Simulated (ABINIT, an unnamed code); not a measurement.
## A GW chain in ABINIT: AlHO2 (Pnnm)

Aim: the G0W0 gap of AlHO2 (Pnnm) on LDA, step by step.

Main program and level: ABINIT 10.8.3; LDA and many-body steps on it, plane waves.

## Step 1: Set-up

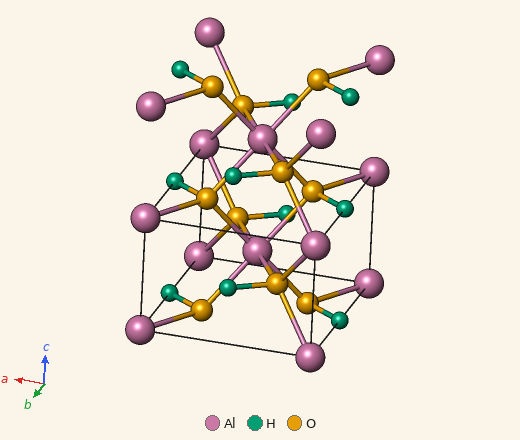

Start, viewed from a free direction; aluminium pink, hydrogen teal, oxygen orange. 1×1×2 cells are drawn. Some periodic images of atoms are drawn too.

As a file:

```cif
data_structure
_symmetry_space_group_name_H-M 'Pnnm'
_symmetry_Int_Tables_number 58
_cell_length_a 4.1862
_cell_length_b 4.7342
_cell_length_c 2.8627
_cell_angle_alpha 90.000
_cell_angle_beta 90.000
_cell_angle_gamma 90.000
_cell_volume 56.74
loop_
_atom_site_label
_atom_site_type_symbol
_atom_site_symmetry_multiplicity
_atom_site_Wyckoff_symbol
_atom_site_fract_x
_atom_site_fract_y
_atom_site_fract_z
_atom_site_occupancy
Al1 Al 2 a 0.50000 0.50000 0.50000 1
H1 H 2 c 0.50000 0.00000 0.50000 1
O1 O 4 g 0.73908 0.14517 0.50000 1
```

The cell and positions are those that the Materials Project relaxed with its own functionals (PBE, PBE+U or r2SCAN), kept fixed.

## Step 2: Ground state

This step: ABINIT 10.8.3; DFT, LDA, plane waves, norm-conserving pseudopotentials.

The ground-state density comes first.

Contents of run.abi:

```
acell 3*1.0 Angstrom
rprim 
  4.186247000000 0.000000000000 0.000000000000
  0.000000000000 4.734166000000 0.000000000000
  0.000000000000 0.000000000000 2.862746000000
ntypat 3
znucl 13 1 8
natom 8
typat 1 1 2 2 3 3 3 3
xred 
  0.500000000000 0.500000000000 0.500000000000
  0.000000000000 -0.000000000000 0.000000000000
  0.500000000000 -0.000000000000 0.500000000000
  0.000000000000 0.500000000000 0.000000000000
  0.739083000000 0.145168000000 0.500000000000
  0.260917000000 0.854832000000 0.500000000000
  0.760917000000 0.645168000000 0.000000000000
  0.239083000000 0.354832000000 0.000000000000
pp_dirpath "pseudos"
pseudos "Al.upf, H.upf, O.upf"
ecut 36
ngkpt 6 4 8
nshiftk 1
shiftk 0 0 0
kptopt 1
chksymbreak 0
nband 24
occopt 1
tolvrs 1e-10
nstep 60
prtwf 0
optforces 0
optstress 0
indata_prefix "in"
outdata_prefix "out"
tmpdata_prefix "tmp"
```

On the command line:

```bash
> OMP_NUM_THREADS=1 mpirun -n 4 abinit run.abi > log
```

Numbers of over 12 decimals in the logs are rounded to 6 here.

The program printed:

```text
.Version 10.8.3 of ABINIT. v10.8.2 released Aug 2026.

 Symmetries : space group Pn n m (# 58); Bravais oP (primitive ortho.)
================================================================================
 Values of the parameters that define the memory need of the present run
     intxc =       0    ionmov =       0      iscf =       7    lmnmax =       6
     lnmax =       6     mgfft =      50  mpssoang =       3    mqgrid =    3001
     natom =       8  nloc_mem =       1    nspden =       1   nspinor =       1
    nsppol =       1      nsym =       8    n1xccc =    2501    ntypat =       3
    occopt =       1   xclevel =       1
-    mband =          24        mffmem =           1         mkmem =          15
       mpw =        3974          nfft =       67500          nkpt =          60
================================================================================
  Rough estimation (10% accuracy) of disk space for files :
================================================================================

--------------------------------------------------------------------------------
------------- Echo of variables that govern the present computation ------------
--------------------------------------------------------------------------------
 -outvars: echo values of preprocessed input variables --------
            acell      1.8897261259E+00  1.8897261259E+00  1.8897261259E+00 Bohr

      chksymbreak           0
             ecut      3.60000000E+01 Hartree
-          fftalg         312

              ixc       -1012
              kpt      0.00000000E+00  0.00000000E+00  0.00000000E+00
                       1.66666667E-01  0.00000000E+00  0.00000000E+00
                       3.33333333E-01  0.00000000E+00  0.00000000E+00
                       5.00000000E-01  0.00000000E+00  0.00000000E+00
                       0.00000000E+00  2.50000000E-01  0.00000000E+00
                       1.66666667E-01  2.50000000E-01  0.00000000E+00
                       3.33333333E-01  2.50000000E-01  0.00000000E+00
                       5.00000000E-01  2.50000000E-01  0.00000000E+00
                       0.00000000E+00  5.00000000E-01  0.00000000E+00
   [... 39 further rows ...]
                       0.00000000E+00  0.00000000E+00  5.00000000E-01
                       1.66666667E-01  0.00000000E+00  5.00000000E-01
                       outvar_i_n : Printing only first  50 k-points.
         kptrlatt        6    0    0      0    4    0      0    0    8
          kptrlen      3.57851087E+01
P           mkmem          15
            natom           8
            nband          24
            ngfft          45      50      30
             nkpt          60
            nstep          60
             nsym           8
           ntypat           3
              occ      2.000000  2.000000  2.000000  2.000000  2.000000  2.000000
                       2.000000  2.000000  2.000000  2.000000  2.000000  2.000000
                       2.000000  2.000000  2.000000  2.000000  0.000000  0.000000
                       0.000000  0.000000  0.000000  0.000000  0.000000  0.000000
        optforces           0
        optstress           0
            prtwf           0
            rprim      4.1862470000E+00  0.0000000000E+00  0.0000000000E+00
[...]
spgroup          58

           tolvrs      1.00000000E-10

             xred      5.0000000000E-01  5.0000000000E-01  5.0000000000E-01
[...]
znucl       13.00000    1.00000    8.00000

================================================================================

 chkinp: Checking input parameters for consistency.

================================================================================
== DATASET  1 ==================================================================
-   mpi_nproc: 4, omp_nthreads: 1 (-1 if OMP is not activated)

--- !DatasetInfo
iteration_state: {dtset: 1, }
dimensions: {natom: 8, nkpt: 60, mband: 24, nsppol: 1, nspinor: 1, nspden: 1, mpw: 3974, }
cutoff_energies: {ecut:  36.0, pawecutdg:  -1.0, }
electrons: {nelect:   3.20000000E+01, charge:   0.00000000E+00, occopt:   1.00000000E+00, tsmear:   1.00000000E-02, }

 Real(R)+Recip(G) space primitive vectors, cartesian coordinates (Bohr,Bohr^-1):
 R(1)=  7.9108603  0.0000000  0.0000000  G(1)=  0.1264085  0.0000000  0.0000000
 R(2)=  0.0000000  8.9462772  0.0000000  G(2)=  0.0000000  0.1117783  0.0000000
 R(3)=  0.0000000  0.0000000  5.4098059  G(3)=  0.0000000  0.0000000  0.1848495
 Unit cell volume ucvol=  3.8286684E+02 bohr^3
 Angles (23,13,12)=  9.00000000E+01  9.00000000E+01  9.00000000E+01 degrees

 getcut: wavevector=  0.0000  0.0000  0.0000  ngfft=  45  50  30
         ecut(hartree)=     36.000   => boxcut(ratio)=   2.05316

--- Pseudopotential description ------------------------------------------------
- Al Generated using ONCVPSP code by D. R. Hamann
- 13.00000   3.00000  180309                  znucl, zion, pspdat
12 -1012 2 -1 1854                            pspcod,pspxc,lmax,lloc,mmax
     nproj     2     2     2
  pspatm : epsatm=    0.57439143
         --- l  ekb(1:nproj) -->
[...]
pspatm: atomic psp has been read  and splines computed

- H Generated using ONCVPSP code by D. R. Hamann
-  1.00000   1.00000  180309                  znucl, zion, pspdat
12 -1012 1 -1 1180                            pspcod,pspxc,lmax,lloc,mmax
     nproj     2     1     0
  pspatm : epsatm=    0.35439867
         --- l  ekb(1:nproj) -->
[...]
1   -0.275071
 pspatm: atomic psp has been read  and splines computed

- O Generated using ONCVPSP code by D. R. Hamann
-  8.00000   6.00000  201201                  znucl, zion, pspdat
12 -1012 2 -1 926                             pspcod,pspxc,lmax,lloc,mmax
     nproj     2     2     1
  pspatm : epsatm=    6.27558587
         --- l  ekb(1:nproj) -->
[...]
2   -1.033686
 pspatm: atomic psp has been read  and splines computed

   8.62717557E+02                                ecore*ucvol(ha*bohr**3)
--------------------------------------------------------------------------------

_setup2: Arith. and geom. avg. npw (full set) are    3949.589    3949.577

================================================================================

--- !BeginCycle
iteration_state: {dtset: 1, }
solver: {iscf: 7, nstep: 60, nline: 4, wfoptalg: 0, }
tolerances: {tolvrs: 1.00E-10, }

     iter   Etot(hartree)      deltaE(h)  residm     vres2
 ETOT  1  -71.968177618588    -7.197E+01 8.469E-02 5.933E+02
 ETOT  2  -72.048009866776    -7.983E-02 2.767E-02 4.975E+02
 ETOT  3  -72.301176683761    -2.532E-01 3.048E-02 2.485E+00
 ETOT  4  -72.302841224830    -1.665E-03 1.441E-02 1.144E-02
 ETOT  5  -72.302847504510    -6.280E-06 8.912E-03 1.114E-04
 ETOT  6  -72.302847546538    -4.203E-08 4.235E-03 6.505E-06
 ETOT  7  -72.302847548460    -1.922E-09 2.196E-03 1.601E-07
 ETOT  8  -72.302847548490    -3.020E-11 1.389E-03 3.456E-09
 ETOT  9  -72.302847548492    -1.791E-12 1.201E-03 6.614E-11

 At SCF step    9       vres2   =  6.61E-11 < tolvrs=  1.00E-10 =>converged.

--- !ResultsGS
iteration_state: {dtset: 1, }
comment   : Summary of ground state results
lattice_vectors:
- [  7.9108603,   0.0000000,   0.0000000, ]
- [  0.0000000,   8.9462772,   0.0000000, ]
- [  0.0000000,   0.0000000,   5.4098059, ]
lattice_lengths: [   7.91086,    8.94628,    5.40981, ]
lattice_angles: [ 90.000,  90.000,  90.000, ] # degrees, (23, 13, 12)
lattice_volume:   3.8286684E+02
convergence: {deltae: -1.791E-12, res2:  6.614E-11, residm:  1.201E-03, diffor:  0.000E+00, }
etotal    :  -7.23028475E+01
entropy   :   0.00000000E+00
fermie    :   1.63308514E-01
cartesian_stress_tensor: null
pressure_GPa: null
xred      :
- [  5.0000E-01,   5.0000E-01,   5.0000E-01, Al]
- [  0.0000E+00,   0.0000E+00,   0.0000E+00, Al]
- [  5.0000E-01,   0.0000E+00,   5.0000E-01,  H]
- [  0.0000E+00,   5.0000E-01,   0.0000E+00,  H]
- [  7.3908E-01,   1.4517E-01,   5.0000E-01,  O]
- [  2.6092E-01,   8.5483E-01,   5.0000E-01,  O]
- [  7.6092E-01,   6.4517E-01,   0.0000E+00,  O]
- [  2.3908E-01,   3.5483E-01,   0.0000E+00,  O]
cartesian_forces: null
force_length_stats: {min: null, max: null, mean: null, }

 Integrated electronic density in atomic spheres:
 ------------------------------------------------
 Atom  Sphere_radius  Integrated_density
[...]
================================================================================

 ----iterations are completed or convergence reached----

 Mean square residual over all n,k,spin=   65.016E-07; max=  12.009E-04
 reduced coordinates (array xred) for    8 atoms
[...]
0.000000000000      0.500000000000      0.000000000000
       0.739083000000      0.145168000000      0.500000000000
       0.260917000000      0.854832000000      0.500000000000
       0.760917000000      0.645168000000      0.000000000000
       0.239083000000      0.354832000000      0.000000000000
 rms dE/dt=  0.0000E+00; max dE/dt=  0.0000E+00; dE/dt below (all hartree)
    1       0.000000000000      0.000000000000      0.000000000000
    2       0.000000000000      0.000000000000      0.000000000000
    3       0.000000000000      0.000000000000      0.000000000000
    4       0.000000000000      0.000000000000      0.000000000000
    5       0.000000000000      0.000000000000      0.000000000000
    6       0.000000000000      0.000000000000      0.000000000000
    7       0.000000000000      0.000000000000      0.000000000000
    8       0.000000000000      0.000000000000      0.000000000000

 cartesian coordinates (angstrom) at end:
    1      2.093123     2.367083     1.431373
    2      0.000000     0.000000     0.000000
    3      2.093123     0.000000     1.431373
    4      0.000000     2.367083     0.000000
    5      3.093984     0.687249     1.431373
    6      1.092263     4.046917     1.431373
    7      3.185387     3.054332     0.000000
    8      1.000860     1.679834     0.000000
 length scales=  1.889726125908  1.889726125908  1.889726125908 bohr
              =  1.000000000000  1.000000000000  1.000000000000 angstroms
 prteigrs : about to open file out_EIG
 Fermi (or HOMO) energy (hartree) =   0.16331   Average Vxc (hartree)=  -0.43206
 Eigenvalues (hartree) for nkpt=  60  k points:
 kpt#   1, nband= 24, wtk=  0.00521, kpt=  0.0000  0.0000  0.0000 (reduced coord)
  -0.54961   -0.46338   -0.43875   -0.43371   -0.11796   -0.04999   -0.01565   -0.00662
   0.04952    0.06651    0.10013    0.12553    0.12886    0.14091    0.16160    0.16331
   0.38013    0.48439    0.49368    0.54991    0.60157    0.64942    0.68342    0.70112
 prteigrs : prtvol=0 or 1, do not print more k-points.

--- !EnergyTerms
iteration_state     : {dtset: 1, }
comment             : Components of total free energy in Hartree
kinetic             :  4.80413948943727E+01
hartree             :  1.74592268591354E+01
xc                  : -1.97552630503256E+01
Ewald energy        : -5.69298611541875E+01
psp_core            :  2.25330970217483E+00
local_psp           : -5.29116841752366E+01
non_local_psp       : -1.04599706244251E+01
total_energy        : -7.23028475484919E+01
total_energy_eV     : -1.96746071132629E+03
band_energy         : -2.57016528886809E+00

== END DATASET(S) ==============================================================
================================================================================

 -outvars: echo values of variables after computation  --------
           etotal     -7.2302847548E+01
            nband          24
             nkpt          60
          spgroup          58
 [... the other variables as echoed above ...]

 Calculation completed.
```

The job ended after 44 s (4 MPI ranks of Arm Neoverse V2, shared host; peak memory 0.37 GiB; 2.9 min of CPU time).

This step gave:

```yaml
total_energy: -1967.4607 eV
gap: 5.900 eV
k_of_the_valence_top: 0, 0, 0
k_of_the_conduction_bottom: 0, 0, 0
least_direct_gap: 5.900 eV
```

The gap is direct, at Γ.

(Part 1 of 3 ends here.)

[Paths, hosts, dates, memory and timing lines, banners, echoed tables and standing remarks are left out of the program output.]

[Logs are printed without paths, hosts, clocks, repeated set-up lines and the standing remarks that a program may print on its own settings, such as how far it seeks lower states.]

[Runs of the session that timed out or met a known fault of the program may be left out.]

[Hosts, paths, dates, database ids (printed as entryN), source tags and the programs' standing remarks are cut or masked in the printed files.]

[G0W0 gaps are taken among the corrected bands and points alone; a level outside them can change the order at an edge.]

[Where the unnamed code stands beside ABINIT at settings called matched, ABINIT's density can come from a denser mesh and the files from another edition; pairs whose starting gaps differed by over 0.03 eV were left out, so agreement reads better than it is.]
